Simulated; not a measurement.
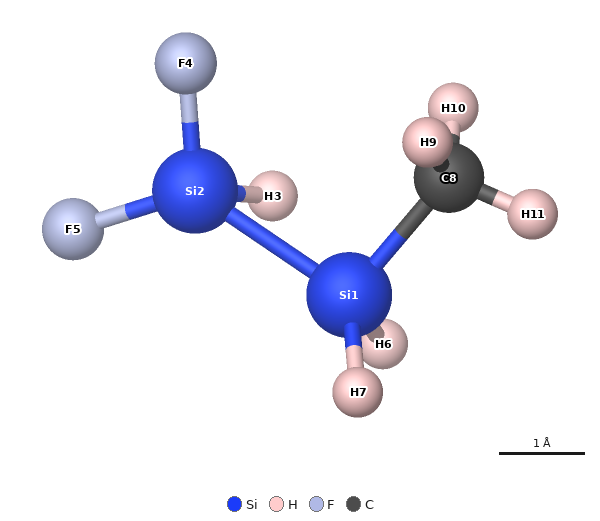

*The structure as given in the input (ball-and-stick view, seen at a tilt; atoms are numbered from 1 in the order of the input).*

## CH6F2Si2: geometry relaxation (part 1 of 2)

System: CH6F2Si2.
Method: RKS PBE0-D4/def2-TZVP.

The geometry is a transition state displaced along its imaginary mode. The reaction was set up to form Si1–H3 and to break Si1–Si2 and Si2–H3 (atoms counted from 1 in the order of the input); sticks are drawn by distance alone. Figures and captions count atoms from 1; the log counts them from 0 in places.

**Input file**
```yaml
crystal:
  periodic: [false, false, false]
  atoms:
    - {symbol: Si, position_ang: [-0.595333, -0.672629, -0.391841]}
    - {symbol: Si, position_ang: [0.807283, 0.838080, -1.218124]}
    - {symbol: H, position_ang: [1.385952, -0.288047, -0.541479]}
    - {symbol: F, position_ang: [1.394254, 2.030728, -0.453459]}
    - {symbol: F, position_ang: [1.553822, 0.828743, -2.695957]}
    - {symbol: H, position_ang: [0.081110, -2.036874, -0.443911]}
    - {symbol: H, position_ang: [-1.964857, -0.918567, -0.915258]}
    - {symbol: C, position_ang: [-0.636092, -0.037100, 1.385745]}
    - {symbol: H, position_ang: [-1.138837, 0.935353, 1.450516]}
    - {symbol: H, position_ang: [0.334476, 0.062137, 1.859455]}
    - {symbol: H, position_ang: [-1.221778, -0.741926, 1.964415]}
basis:
  gaussian: {orbitals: def2-TZVP}
hamiltonian: {xc: pbe0, dispersion: d4}
relax: {f_tol: 0.005, max_steps: 200}
```

Run on 8 threads of Intel Xeon, 31 GiB of memory available, shared host.

Run as:
```bash
dft run in.yaml --threads 8 --pin off --events-out ev --progress --plain --max-ram 19148MiB
```

**The program's output**
```
Functional definition: PBE0
  name "PBE0"
  cite "Adamo & Barone, J. Chem. Phys. 110, 6158 (1999) doi:10.1063/1.478522"
  cite "Perdew, Burke & Ernzerhof, Phys. Rev. Lett. 77, 3865 (1996) doi:10.1103/PhysRevLett.77.3865"
  parent pbe
  parameter a = 0.25
  parameter kappa = 0.804
  parameter beta = 0.06672455060314922
  exchange = (1 - a)*pbe_x(kappa = kappa, mu = beta*pi^2/3) + a*exact_x
  correlation = pbe_c(beta = beta)
1292 factors; their error is unknown
mean field evaluation 1: about -22308.7333 eV, gradient 6.1e1 eV
mean field evaluation 2: about -22303.9590 eV, gradient 7.8e1 eV
mean field evaluation 4: about -22315.7223 eV, gradient 3.6e0 eV
mean field evaluation 8: about -22315.7501 eV, gradient 7.8e-2 eV
mean field evaluation 16: about -22315.8329 eV, gradient 5.6e-5 eV
mean field -22315.83290147 eV, -820.0917329141 hartree, gradient 5.6e-5 eV, S^2 0.000000; 0 other end points of the search recorded, 0 dependent functions left out
the calculation of the forces begins
reference -22315.83293385 eV, -820.0917341041 hartree; 29, 29 occupied and 174, 174 virtual orbitals, 1292 factors
relax step   1: F+E_penalty+E_count = -22316.03352941 eV  Δ(F+E_penalty+E_count) = +0.000e0 eV  max|allowed force component| = 3.201e0 eV/Å  Δτ_max = 0.0000 Å  (27 SCF iters, accepted)
these checks for a lower state are left out or cut short: starts, cluster_reference, orbital_swaps, neighbouring_geometries, increment
1292 factors; their error is unknown
mean field -22316.57467329 eV, -820.1189925260 hartree, gradient 2.5e-5 eV, S^2 0.000000; 0 other end points of the search recorded, 0 dependent functions left out
[... from here on the field's lines of each further geometry are left out, up to the last ...]
relax step   2: F+E_penalty+E_count = -22316.77526484 eV  Δ(F+E_penalty+E_count) = -7.417e-1 eV  max|allowed force component| = 1.617e0 eV/Å  Δτ_max = 0.1966 Å  (35 SCF iters, accepted)
relax step   3: F+E_penalty+E_count = -22317.27056616 eV  Δ(F+E_penalty+E_count) = -4.953e-1 eV  max|allowed force component| = 1.108e0 eV/Å  Δτ_max = 0.1911 Å  (35 SCF iters, accepted)
relax step   4: F+E_penalty+E_count = -22317.52675450 eV  Δ(F+E_penalty+E_count) = -2.562e-1 eV  max|allowed force component| = 5.873e-1 eV/Å  Δτ_max = 0.1949 Å  (30 SCF iters, accepted)
relax step   5: F+E_penalty+E_count = -22317.69155983 eV  Δ(F+E_penalty+E_count) = -1.648e-1 eV  max|allowed force component| = 5.046e-1 eV/Å  Δτ_max = 0.1996 Å  (29 SCF iters, accepted)
relax step   6: F+E_penalty+E_count = -22317.81930042 eV  Δ(F+E_penalty+E_count) = -1.277e-1 eV  max|allowed force component| = 2.860e-1 eV/Å  Δτ_max = 0.2000 Å  (30 SCF iters, accepted)
relax step   7: F+E_penalty+E_count = -22317.89658372 eV  Δ(F+E_penalty+E_count) = -7.728e-2 eV  max|allowed force component| = 1.414e-1 eV/Å  Δτ_max = 0.2000 Å  (29 SCF iters, accepted)
relax step   8: F+E_penalty+E_count = -22317.93425700 eV  Δ(F+E_penalty+E_count) = -3.767e-2 eV  max|allowed force component| = 7.143e-2 eV/Å  Δτ_max = 0.2000 Å  (29 SCF iters, accepted)
relax step   9: F+E_penalty+E_count = -22317.93682990 eV  Δ(F+E_penalty+E_count) = -2.573e-3 eV  max|allowed force component| = 5.552e-2 eV/Å  Δτ_max = 0.0595 Å  (29 SCF iters, accepted)
relax step  10: F+E_penalty+E_count = -22317.93943381 eV  Δ(F+E_penalty+E_count) = -2.604e-3 eV  max|allowed force component| = 6.974e-2 eV/Å  Δτ_max = 0.0681 Å  (29 SCF iters, accepted)
relax step  11: F+E_penalty+E_count = -22317.94104686 eV  Δ(F+E_penalty+E_count) = -1.613e-3 eV  max|allowed force component| = 2.268e-2 eV/Å  Δτ_max = 0.0463 Å  (29 SCF iters, accepted)
relax step  12: F+E_penalty+E_count = -22317.94168428 eV  Δ(F+E_penalty+E_count) = -6.374e-4 eV  max|allowed force component| = 3.200e-2 eV/Å  Δτ_max = 0.0529 Å  (29 SCF iters, accepted)
relax step  13: F+E_penalty+E_count = -22317.94195200 eV  Δ(F+E_penalty+E_count) = -2.677e-4 eV  max|allowed force component| = 4.737e-2 eV/Å  Δτ_max = 0.0401 Å  (29 SCF iters, accepted)
relax step  14: F+E_penalty+E_count = -22317.94217647 eV  Δ(F+E_penalty+E_count) = -2.245e-4 eV  max|allowed force component| = 4.548e-2 eV/Å  Δτ_max = 0.0245 Å  (30 SCF iters, accepted)
relax step  15: F+E_penalty+E_count = -22317.94228869 eV  Δ(F+E_penalty+E_count) = -1.122e-4 eV  max|allowed force component| = 2.931e-2 eV/Å  Δτ_max = 0.0168 Å  (30 SCF iters, accepted)
relax step  16: F+E_penalty+E_count = -22317.94232001 eV  Δ(F+E_penalty+E_count) = -3.133e-5 eV  max|allowed force component| = 1.454e-2 eV/Å  Δτ_max = 0.0079 Å  (31 SCF iters, accepted)
the calculation of the forces begins
reference -22317.74916280 eV, -820.1621542192 hartree; 29, 29 occupied and 174, 174 virtual orbitals, 1292 factors
relax step  17: F+E_penalty+E_count = -22317.94236046 eV  Δ(F+E_penalty+E_count) = -4.045e-5 eV  max|allowed force component| = 3.456e-3 eV/Å  Δτ_max = 0.0025 Å  (24 SCF iters, accepted)
```

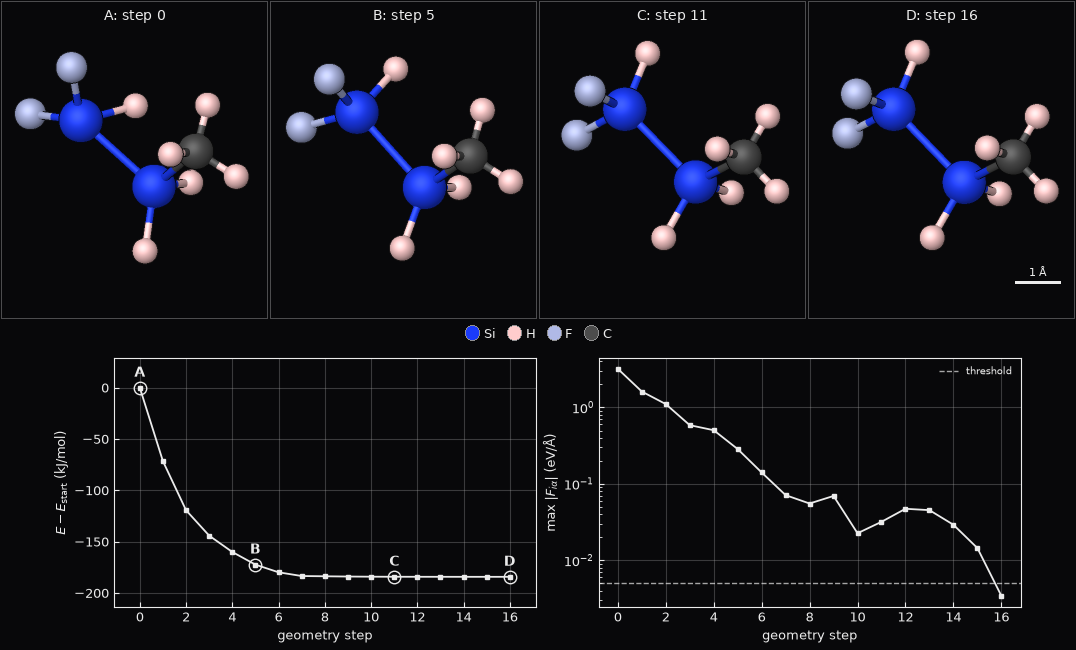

*Frames of the relaxation (ball-and-stick view, seen at a tilt) above the curves, on which the letters mark them (the first geometry is step 0 here and step 1 in the log).*

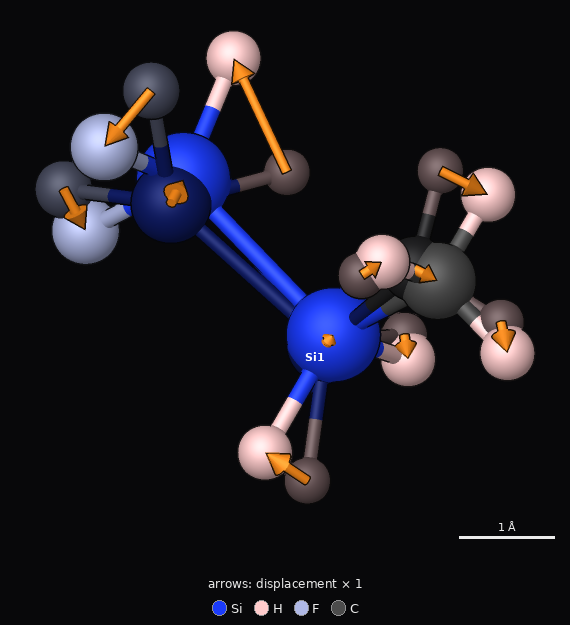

*Start (faint) and end (solid) with the displacements as orange arrows, at true length (ball-and-stick view, seen at a tilt). The two geometries are laid on each other by the best rigid fit.*

The atom that moves furthest after the best rigid fit is H3 (1.34 Å). By element the largest moves are H 1.34 Å, F 0.78 Å, Si 0.41 Å, C 0.28 Å. Distances before and after: Si1–Si2 2.221 → 2.344 Å, Si2–F4 1.534 → 1.597 Å, Si2–F5 1.656 → 1.595 Å, Si2–H3 1.436 → 1.485 Å. Among the angles that change: Si1–Si2–H3 63.0° → 116.2°, Si1–Si2–F5 127.8° → 110.5°, Si1–Si2–F4 125.8° → 109.3°. Over 16 geometry steps the energy falls by 184.2 kJ/mol. The largest force component goes from 3.2 to 0.0035 eV/Å. (Atoms are counted from 1 in the order of the input.)

```
1292 factors; their error is unknown
mean field -22317.74913027 eV, -820.1621530236 hartree, gradient 1.3e-5 eV, S^2 0.000000; 1 other end points of the search recorded, 0 dependent functions left out
the calculation of the forces begins
reference -22317.74916280 eV, -820.1621542192 hartree; 29, 29 occupied and 174, 174 virtual orbitals, 1292 factors
Total energy: -22317.94239300 eV, -820.1692552980 hartree
Atom 0 at    -0.574027    -0.618477    -0.264417 Å, force     0.000732    -0.001349    -0.000696 eV/Å
Atom 1 at     1.184481     0.620646    -1.194720 Å, force     0.002634     0.000889     0.000318 eV/Å
Atom 2 at     2.537773     0.350927    -0.647303 Å, force    -0.000346    -0.000448    -0.000305 eV/Å
Atom 3 at     0.905474     2.177855    -0.976586 Å, force    -0.000788    -0.000116    -0.000796 eV/Å
Atom 4 at     1.264265     0.381257    -2.769299 Å, force    -0.000417    -0.000125     0.000135 eV/Å
Atom 5 at    -0.254539    -2.062256    -0.444391 Å, force    -0.000280    -0.000113    -0.000748 eV/Å
Atom 6 at    -1.813697    -0.314940    -1.030271 Å, force    -0.001053     0.000003    -0.000253 eV/Å
Atom 7 at    -0.779482    -0.198505     1.550941 Å, force     0.001615    -0.000994     0.003456 eV/Å
Atom 8 at    -0.998662     0.863646     1.677710 Å, force    -0.001381     0.000924     0.001489 eV/Å
Atom 9 at     0.129004    -0.428582     2.111731 Å, force     0.000153     0.000584    -0.000737 eV/Å
Atom 10 at    -1.600588    -0.771674     1.986707 Å, force    -0.000868     0.000745    -0.001863 eV/Å
Dipole moment:    -0.105942    -0.235363     0.437990 e Å
```

**Trajectory as extended XYZ (Å, eV, eV/Å), 17 frames, from step=1 to step=17**
```
11
Properties=species:S:1:pos:R:3:forces:R:3 step=1 energy=-22316.03353
Si   -0.5953   -0.6726   -0.3918   -1.4723  -0.6730   0.2463
Si    0.8073    0.8381   -1.2181    0.9952  -1.5306  -3.2011
H     1.3860   -0.2880   -0.5415    1.9140  -0.8641   0.7876
F     1.3943    2.0307   -0.4535    0.2615   2.2258   0.9726
F     1.5538    0.8287   -2.6960   -1.1740   0.2290   1.4187
H     0.0811   -2.0369   -0.4439   -0.1448   0.6815  -0.2212
H    -1.9649   -0.9186   -0.9153   -0.2733   0.1035   0.1483
C    -0.6361   -0.0371    1.3857   -0.2465   0.2756  -0.2235
H    -1.1388    0.9354    1.4505    0.0325  -0.1528  -0.0862
H     0.3345    0.0621    1.8595    0.2528  -0.0628  -0.0506
H    -1.2218   -0.7419    1.9644   -0.1451  -0.2322   0.2091
11
Properties=species:S:1:pos:R:3:forces:R:3 step=2 energy=-22316.77527
Si   -0.6564   -0.6738   -0.3905   -0.9183  -0.1643   0.0650
Si    0.8832    0.7659   -1.2034    1.3580  -1.1640  -1.6173
H     1.5735   -0.3207   -0.4926    1.3842   0.0061   0.2275
F     1.3299    2.0804   -0.4778   -0.3093   0.9646   0.2376
F     1.5199    0.8479   -2.7096   -0.9058   0.0456   1.2052
H     0.0658   -1.9934   -0.4738   -0.1338   0.3881  -0.1591
H    -2.0264   -0.9075   -0.9022   -0.2639   0.1241   0.0893
C    -0.6518   -0.0394    1.3853   -0.2147  -0.0134  -0.0506
H    -1.1449    0.9341    1.4494   -0.0136  -0.0555  -0.0319
H     0.3365    0.0529    1.8364    0.0665  -0.0661  -0.1389
H    -1.2293   -0.7465    1.9789   -0.0494  -0.0651   0.1731
11
Properties=species:S:1:pos:R:3:forces:R:3 step=3 energy=-22317.27057
Si   -0.7120   -0.6649   -0.3926   -0.0304   0.0975   0.0526
Si    0.9694    0.6885   -1.1876    0.5607   0.1485  -0.4769
H     1.7630   -0.3159   -0.4681    1.1080   0.1200   0.0655
F     1.2543    2.1120   -0.5033   -0.4075  -0.3416  -0.2404
F     1.4814    0.8516   -2.7083   -0.4597  -0.1407   0.7166
H     0.0413   -1.9577   -0.4937   -0.1653   0.1405  -0.0765
H    -2.0760   -0.8868   -0.8988   -0.3046   0.1517  -0.0449
C    -0.6702   -0.0468    1.3870   -0.1959  -0.1446   0.0357
H    -1.1502    0.9308    1.4532   -0.0423   0.0108   0.0240
H     0.3346    0.0402    1.8122   -0.0551  -0.0672  -0.1904
H    -1.2355   -0.7511    2.0001   -0.0078   0.0250   0.1348
11
Properties=species:S:1:pos:R:3:forces:R:3 step=4 energy=-22317.52675
Si   -0.7298   -0.6536   -0.3921    0.1227   0.0109   0.1225
Si    1.0191    0.6396   -1.1717    0.2981   0.4571   0.0155
H     1.9535   -0.2749   -0.4710    0.5873   0.2391  -0.1144
F     1.1927    2.1067   -0.5244   -0.2748  -0.5707  -0.2243
F     1.4385    0.8346   -2.7018   -0.2184  -0.1934   0.2898
H     0.0073   -1.9508   -0.5018   -0.1691  -0.0054  -0.0152
H    -2.1023   -0.8432   -0.9080   -0.1043   0.1934  -0.1025
C    -0.6939   -0.0567    1.3930   -0.1424  -0.1195   0.0311
H    -1.1628    0.9262    1.4641   -0.0343   0.0050   0.0340
H     0.3233    0.0271    1.7884   -0.0571  -0.0450  -0.1139
H    -1.2455   -0.7551    2.0254   -0.0078   0.0286   0.0775
```

The PBE0-D4/def2-TZVP run behind this (11 atoms in its input) took 39 s of wall time on 8 threads of Intel Xeon Platinum 8488C. The machine was shared, so the time is rough. The program was a development build.
